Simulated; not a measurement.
# Bands of CsPbBr₃ along high-symmetry lines

CsPbBr₃, cubic, space group Pm3̄m (No. 221); a = 5.949 Å. These bands were taken from a PBE calculation by the program (a plane-wave cutoff of 420 eV and 4 × 4 × 4 k-points). Dots are the computed points. Zero is the top of the valence band.

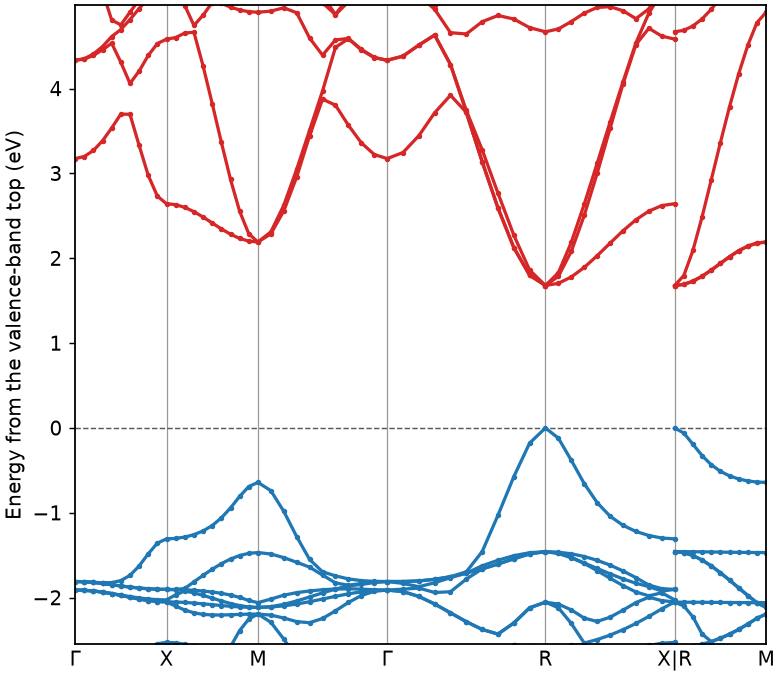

Both band edges lie at R on this path. The smallest gap on the path, 1.68 eV, is a vertical one to within 0.01 eV. PBE as a rule gives too small a gap, so the measured one is probably larger. The run leaves out spin–orbit coupling, which for Pb splits and shifts bands noticeably.

```
point  highest filled (eV)  lowest empty (eV)  difference (eV)
    Γ                −1.81               3.17             4.98
    X                −1.31               2.64             3.95
    M                −0.64               2.19             2.83
    R                 0.00               1.68             1.68
```

Run time: 4.3 s on 1 × NVIDIA GB200 (shared by up to 2 runs) with 16 threads of Arm Neoverse V2, shared host (SCF and bands, PBE, CsPbBr3, 5 atoms, k-mesh 4×4×4, cutoff 420 eV).
